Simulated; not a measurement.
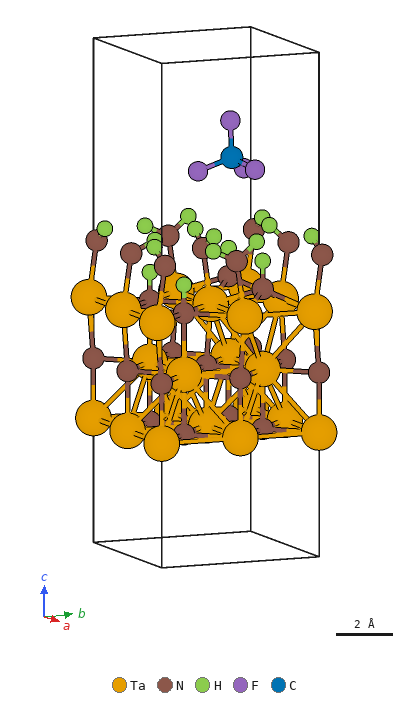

The input geometry (ball-and-stick view of the cell of the calculation, with the vacuum cut short, seen slightly off an axis).

# Ta$_{12}$H$_{12}$CN$_{16}$F$_{4}$: single-point calculation (part 1 of 2)

Ta$_{12}$H$_{12}$CN$_{16}$F$_{4}$ (slab, 45 atoms in the cell), computed with DFT PBE+D3(BJ), scalar-relativistic, plane waves, PAW, no spin polarisation.

The structure derives from an entry of the Crystallography Open Database. It belongs to a series of runs on one base structure; here: the whole at its places in the relaxed adsorbed structure.

The program's output
```
Engine: dft, aarch64-unknown-linux-gnu
Pseudopotentials: kind: paw
Pseudopotential: Ta, paw, valence charge 13, recommended cutoff 420 eV (normal), Ta.paw
Pseudopotential: N, paw, valence charge 5, recommended cutoff 420 eV (normal), N.paw
Pseudopotential: H, paw, valence charge 1, recommended cutoff 420 eV (normal), H.paw
Pseudopotential: F, paw, valence charge 7, recommended cutoff 420 eV (normal), F.paw
Pseudopotential: C, paw, valence charge 4, recommended cutoff 420 eV (normal), C.paw
Functional definition: PBE
  parameter kappa = 0.804
  parameter beta = 0.06672455060314922
  exchange = pbe_x(kappa = kappa, mu = beta*pi^2/3)
  correlation = pbe_c(beta = beta)
Crystal: 45 atoms, lattice volume = 1058.967 Å³
Basis set: ecut = 420 eV, 20841 PW (Γ), exchange–correlation on 90×90×384 points (8 copies of the dense FFT grid, shifted against one another)
Bands: 185, of which v1, the nominal top of the filled ones, is band 140 counted from 1 (139 counted from 0)
Symmetry: 1 space group operations
Space group: P1 (ITA 1), of the structure as read, at distance tolerance 1.0e-4 Å
k-points: 5 of 9 (time reversal used)
Non-local potential: Ta, projectors of the file, l = 0: 3, l = 1: 2, l = 2: 2, l = 3: 1
Non-local potential: N, projectors of the file, l = 0: 2, l = 1: 2, l = 2: 1
Non-local potential: H, projectors of the file, l = 0: 2, l = 1: 1
Non-local potential: F, projectors of the file, l = 0: 2, l = 1: 2, l = 2: 1
Non-local potential: C, projectors of the file, l = 0: 2, l = 1: 2, l = 2: 1
PAW form: soft (Blöchl's): semilocal exchange-correlation on the pseudo side does not see the compensation charge
PAW one-centre angular grid: Ta, 590 points (default); XC on 64 Gauss nodes
PAW one-centre angular grid: N, 110 points (default); XC on 64 Gauss nodes
PAW one-centre angular grid: H, 110 points (default); XC on 64 Gauss nodes
PAW one-centre angular grid: F, 110 points (default); XC on 64 Gauss nodes
PAW one-centre angular grid: C, 110 points (default); XC on 64 Gauss nodes
Initial density: superposition of atomic densities (neutral atoms: chi_scale 0, normalization atom), corrected by the library's trained network
Initial wavefunctions: pseudopotential atomic-orbital guess
Functional: x = pbe(κ = 0.804, μ = 0.2195149727645171), c = pbe(β = 0.06672455060314922)
SCF iter   1: F=—  HF=-129031.581753 eV  |F-HF|=—  |Δ(HF+E_count)|=         —  Δρ=7.14e-3  dr2=3.14e0  ethr=1.77e-3  p=-0.172 e·Å  D=-2.93e-2 V/Å  ΔV_dip=0.81 eV  dr2_dipole=3.39e-1  V_vac-E_F(+/−)=4.29/3.48 eV  ⟨swp⟩=7.4  Hψ=4197  notcnv=0  defer=44
efield: sawtooth ramp at fractional position 0.9791 (placed from the atoms, in the widest stretch of the axis that holds none; the zero of the levels goes with the place), width 0.0400; the density the first Hamiltonian is built on has a dipole p = -0.172 e·Å; the dipole correction subtracts the counter field D = -2.93e-2 V/Å, which shifts the + side's vacuum level by +0.81 eV against the − side's; the planar-averaged density in the ramp window peaks in size at 1.2e-5 e/Å³
preconditioner: auto → LDOS  [metal: Δε(μ)=0.064 eV  Ē_g=10.518 eV  σ=0.100 eV  W_gap=0.34  n_scr=174 (ndim 8)  ℏωp=15.1 eV  f_vac=0.582  D(μ)=16.58/eV (n_scr^D=86)  β→1.0]
SCF iter   2: F=—  HF=-129031.418161 eV  |F-HF|=—  |Δ(HF+E_count)|=   1.64e-1  Δρ=7.51e-3  dr2=1.32e0  ethr=1.12e-3  p=0.157 e·Å  D=2.68e-2 V/Å  ΔV_dip=-0.74 eV  dr2_dipole=1.32e-1  V_vac-E_F(+/−)=2.86/3.60 eV  ⟨swp⟩=2.4  Hψ=1485  notcnv=0  defer=179
SCF iter   3: F=—  HF=-129031.214541 eV  |F-HF|=—  |Δ(HF+E_count)|=   2.04e-1  Δρ=1.75e-3  dr2=5.80e-2  ethr=4.71e-4  p=0.133 e·Å  D=2.27e-2 V/Å  ΔV_dip=-0.62 eV  dr2_dipole=6.10e-3  V_vac-E_F(+/−)=3.01/3.63 eV  ⟨swp⟩=2.0  Hψ=1370  notcnv=0  defer=159
SCF iter   4: F=—  HF=-129031.209312 eV  |F-HF|=—  |Δ(HF+E_count)|=   5.23e-3  Δρ=7.37e-4  dr2=7.56e-3  ethr=2.07e-5  p=0.141 e·Å  D=2.40e-2 V/Å  ΔV_dip=-0.66 eV  dr2_dipole=2.05e-4  V_vac-E_F(+/−)=2.99/3.65 eV  ⟨swp⟩=2.0  Hψ=1328  notcnv=0  defer=147
SCF iter   5: F=—  HF=-129031.208558 eV  |F-HF|=—  |Δ(HF+E_count)|=   7.54e-4  Δρ=3.73e-4  dr2=1.58e-3  ethr=2.70e-6  p=0.148 e·Å  D=2.52e-2 V/Å  ΔV_dip=-0.69 eV  dr2_dipole=8.37e-7  V_vac-E_F(+/−)=2.97/3.67 eV  ⟨swp⟩=3.0  Hψ=1334  notcnv=0  defer=147
SCF iter   6: F=—  HF=-129031.208379 eV  |F-HF|=—  |Δ(HF+E_count)|=   1.78e-4  Δρ=9.78e-5  dr2=2.07e-4  ethr=5.65e-7  p=0.148 e·Å  D=2.53e-2 V/Å  ΔV_dip=-0.70 eV  dr2_dipole=1.30e-5  V_vac-E_F(+/−)=2.98/3.68 eV  ⟨swp⟩=3.0  Hψ=1278  notcnv=0  defer=147
SCF iter   7: F=—  HF=-129031.208394 eV  |F-HF|=—  |Δ(HF+E_count)|=   1.53e-5  Δρ=6.02e-5  dr2=7.18e-5  ethr=7.41e-8  p=0.151 e·Å  D=2.59e-2 V/Å  ΔV_dip=-0.71 eV  dr2_dipole=2.08e-6  V_vac-E_F(+/−)=2.98/3.69 eV  ⟨swp⟩=2.0  Hψ=1209  notcnv=0  defer=147
SCF iter   8: F=—  HF=-129031.208495 eV  |F-HF|=—  |Δ(HF+E_count)|=   1.00e-4  Δρ=2.55e-5  dr2=1.38e-5  ethr=2.57e-8  p=0.153 e·Å  D=2.61e-2 V/Å  ΔV_dip=-0.72 eV  dr2_dipole=1.29e-7  V_vac-E_F(+/−)=2.99/3.70 eV  ⟨swp⟩=2.0  Hψ=1278  notcnv=0  defer=150
SCF iter   9: F=—  HF=-129031.208497 eV  |F-HF|=—  |Δ(HF+E_count)|=   2.11e-6  Δρ=1.24e-5  dr2=2.30e-6  ethr=4.91e-9  p=0.154 e·Å  D=2.63e-2 V/Å  ΔV_dip=-0.72 eV  dr2_dipole=1.11e-9  V_vac-E_F(+/−)=2.98/3.71 eV  ⟨swp⟩=2.8  Hψ=1199  notcnv=0  defer=150
SCF iter  10: F=—  HF=-129031.208498 eV  |F-HF|=—  |Δ(HF+E_count)|=   1.24e-6  Δρ=6.20e-6  dr2=7.44e-7  ethr=8.22e-10  p=0.154 e·Å  D=2.64e-2 V/Å  ΔV_dip=-0.73 eV  dr2_dipole=9.46e-8  V_vac-E_F(+/−)=2.98/3.71 eV  ⟨swp⟩=2.2  Hψ=1203  notcnv=0  defer=150
SCF iter  11: F=—  HF=-129031.208499 eV  |F-HF|=—  |Δ(HF+E_count)|=   3.89e-7  Δρ=3.73e-6  dr2=2.79e-7  ethr=2.66e-10  p=0.154 e·Å  D=2.64e-2 V/Å  ΔV_dip=-0.73 eV  dr2_dipole=3.26e-8  V_vac-E_F(+/−)=2.98/3.71 eV  ⟨swp⟩=3.0  Hψ=1222  notcnv=0  defer=150
SCF iter  12: F=-129031.208499 eV  HF=-129031.208499 eV  |F-HF|=3.07e-8  |Δ(HF+E_count)|=   8.98e-8  Δρ=1.95e-6  dr2=7.44e-8  ethr=3.57e-11  p=0.154 e·Å  D=2.64e-2 V/Å  ΔV_dip=-0.73 eV  dr2_dipole=6.21e-9  V_vac-E_F(+/−)=2.98/3.71 eV  ⟨swp⟩=22.2  Hψ=6304  notcnv=0
SCF 1 converged in 12 iterations: F = -129031.208499 eV  dr2 = 7.44e-8
  greatest PAW one-centre occupation: 0.999 electrons in one spin orbital (limit 2), on the Ta atom at site 17 (counted from 0), in its partial waves of l = 0
```

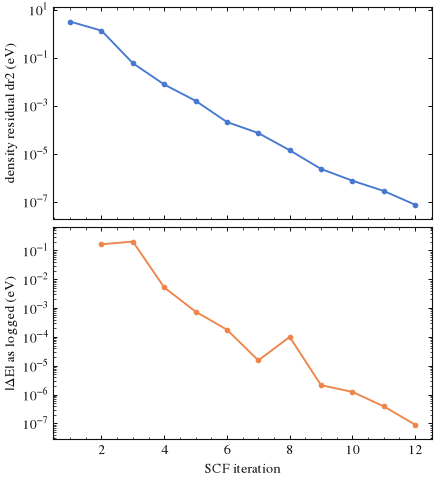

Convergence of the self-consistent field: density residual dr2 and size of the energy change against the SCF iteration. The residual falls at every step.

```
SCF converged after 12 iterations
Free energy (F): -129031.208499 eV
Harris-Foulkes:  -129031.208499 eV  (|F-HF|=3.07e-8)
Internal energy: -129031.127475 eV  (E = F + TS)
E sigma→0 (E₀):  -129031.167987 eV
Entropy (-TS):   -0.081023 eV (-1.801 meV/atom)
Fermi energy:    3.677625 eV
Dipole field:    D = 0.026318 V/Å  (p = 0.154017 e·Å, saw-weighted, corrected)
Work function:   Φ+ = 2.9845 eV   Φ− = 3.7092 eV
Levels:          The Fermi level and band energies are counted from a zero that moves with the ramp; work functions are not
--- Per-component energies (eV) ---
  E_band       = -4820.487069
  E_kinetic    = 7587.229177
  E_local      = -337455.978842  (includes V_loc(G=0)·N_el)
  E_nonlocal   = 1239.151790
  E_hartree    = 165009.264511
  E_xc         = -4058.195889
  E_vxc        = -4279.648253  (∫ρ·V_xc dr)
  E_paw        = -103706.748055  (= ΣΔE_a)
  E_vpaw       = -1945.192259  (= ΣTr[D̂ρ^β])
  E_aug_tail   = -0.003925  (compensation charges beyond the density's cutoff)
  E_efield     = 0.002027  (sawtooth field / dipole correction)
  E_vefield    = 15.492494  (∫n·V_field dr)
  E_ewald      = 142363.492387
  E_disp       = -9.340657  (pairwise vdW)
  E_smearing   = -0.081023  (= −TS)
  E_closure    = 0.000000  (closes the sum)
  Σ components = -129031.208499   (vs F -129031.208499, Δ=0.00e0)
--- Forces (eV/Å), atoms counted from 1 ---
  atom   1  Ta    -0.00178730     0.21599928     2.01431254
  atom   2  Ta    -0.00204379    -0.26493647     1.96747576
  atom   3  Ta    -0.00206082     0.26478910     1.97404400
  atom   4  Ta    -0.00234723    -0.21515249     2.01072010
  atom   5  N      0.00095904    -0.00116196    -1.09694448
  atom   6  N      0.00269054     0.00043696    -1.65514361
  atom   7  N      0.00165202     0.00088933    -1.09500763
  atom   8  N      0.00260810    -0.00008498    -1.65139971
  atom   9  Ta     0.00177920     0.00603675     0.51462877
  atom  10  Ta    -0.00068843    -0.00283449    -0.57102529
  atom  11  Ta    -0.00077111     0.00205181     0.52794512
  atom  12  Ta     0.00196403    -0.00507245    -0.57317678
  atom  13  N      0.00089470    -0.30209612    -0.70307793
  atom  14  N      0.00182259     0.32601764    -0.46817276
  atom  15  N      0.00074449    -0.32551921    -0.48571895
  atom  16  N     -0.00103283     0.30201303    -0.69355821
  atom  17  Ta     0.00053479    -0.00118403     0.00132598
  atom  18  Ta     0.00033882     0.00500895    -0.00330072
  atom  19  Ta    -0.00044859    -0.00043070    -0.00262981
  atom  20  Ta     0.00167631    -0.00424391     0.00275006
  atom  21  N     -0.00069613     0.00151486     0.00049897
  atom  22  N     -0.00746550     0.00134693    -0.00157498
  atom  23  N     -0.00001135    -0.00051600    -0.00231089
  atom  24  N     -0.00030013     0.00060168     0.00819435
  atom  25  N     -0.00405493    -0.00351116    -0.00016442
  atom  26  N      0.00263152    -0.01875367     0.01131256
  atom  27  N     -0.00302262     0.00515350     0.00255374
  atom  28  N     -0.00579835    -0.00093602     0.00461557
  atom  29  H      0.00207280     0.00296704    -0.00281743
  atom  30  H      0.00437607     0.00552633    -0.00716482
  atom  31  H      0.00335740    -0.00136816    -0.00147167
  atom  32  H     -0.00004819     0.00138478    -0.00293544
  atom  33  H      0.00495527    -0.00220716    -0.00217897
  atom  34  H     -0.00211095     0.01144784    -0.00627407
  atom  35  H     -0.00267270     0.00190589    -0.00380843
  atom  36  H      0.00040874    -0.00456655    -0.00494674
  atom  37  H     -0.00010706     0.00051543     0.00011817
  atom  38  H      0.00388883     0.00045204     0.00175651
  atom  39  H     -0.00011632     0.00062340    -0.00150864
  atom  40  H     -0.00009184    -0.00025892    -0.00174463
  atom  41  F     -0.00721259     0.00361182     0.00486489
  atom  42  C      0.00219463    -0.00971135     0.00227523
  atom  43  F     -0.00321038    -0.00675265    -0.01934123
  atom  44  F      0.00531773     0.02165274     0.01046662
  atom  45  F      0.00113592    -0.01064451    -0.00242057
  max |Σ_I F_I| component: 9.56e-5 eV/Å
--- Band table (eV; the first three rows and the last of 5) ---
  k-point 0: bands = ["-65.7396", "-65.7195", "-65.7147", "-65.7079", "-65.6703", "-65.6635", "-65.1314", "-65.1103", "-64.9782", "-64.9625", "-64.9318", "-64.9149", "-32.6547", "-32.6164", "-32.6091", "-32.5971", "-32.5229", "-32.4386", "-32.4141", "-32.3095", "-32.2758", "-32.2712", "-32.2650", "-32.2190", "-32.2016", "-32.1458", "-32.0458", "-32.0363", "-32.0352", "-32.0171", "-31.9654", "-31.9254", "-31.8873", "-31.8311", "-31.7885", "-31.7724", "-31.7160", "-31.6645", "-31.6219", "-31.5004",
      "-31.4939", "-31.4848", "-31.4613", "-31.3877", "-31.3851", "-31.3195", "-31.1968", "-31.1588", "-28.0151", "-25.1205", "-25.1177", "-25.1073", "-14.6516", "-14.0395", "-13.5927", "-13.4453", "-13.2918", "-13.1834", "-12.8100", "-12.7910", "-12.7264", "-12.6927", "-12.5373", "-12.3006", "-12.2739", "-12.0747", "-11.6604", "-11.6322", "-11.6288", "-9.2343", "-9.2288", "-9.2241", "-5.9428", "-5.8903", "-5.5419", "-5.5292", "-5.4069", "-5.3886", "-5.1415", "-5.0762",
      "-5.0017", "-4.9954", "-4.9813", "-4.8273", "-4.5544", "-4.4985", "-4.3868", "-4.3377", "-4.3159", "-3.7896", "-3.7868", "-3.7821", "-3.5240", "-3.5142", "-3.4635", "-3.2633", "-3.2418", "-3.0657", "-3.0115", "-2.9838", "-2.9771", "-2.7943", "-2.6353", "-2.6294", "-2.5340", "-2.3174", "-2.3142", "-2.0958", "-1.9277", "-1.8258", "-1.4916", "-1.3286", "-1.3031", "-1.1296", "-1.0472", "-1.0154", "-0.9194", "-0.8190", "-0.7948", "-0.7343",
      "-0.7036", "-0.0469", "0.0276", "0.0882", "0.1536", "0.3670", "0.4307", "0.4559", "1.4451", "1.6993", "1.8105", "2.0220", "2.0486", "2.1760", "2.4145", "3.1516", "3.2040", "3.3725", "3.3877", "3.6181", "4.0795", "4.1497", "4.5016", "4.9659", "5.0211", "5.0325", "5.0851", "5.1568", "5.3658", "5.4225", "5.4544", "5.4882", "5.4968", "5.6131", "5.6516", "5.7067", "5.7617", "5.8450", "5.8748", "5.9249",
      "5.9575", "6.1279", "6.1999", "6.2890", "6.4468", "6.4723", "6.5675", "6.6158", "6.7014", "6.8727", "6.9031", "7.0123", "7.1077", "7.2656", "7.2778", "7.4730", "7.4801", "7.5633", "7.5841", "7.6912", "7.7053", "7.9599", "7.9695", "8.1547", "8.2212"]
```

Cost: the PBE+D3(BJ) single point behind this (45 atoms in its input) needed 31 s of wall time on 8 threads of Arm Neoverse V1, with a peak memory of 4.2 GiB. Command: `dft run input.yaml --threads 8 --pin off --max-ram 20480MiB --backend cpu --events-out ev --progress --plain --runs-dir out`. The host was shared with other jobs. The program was a development build.
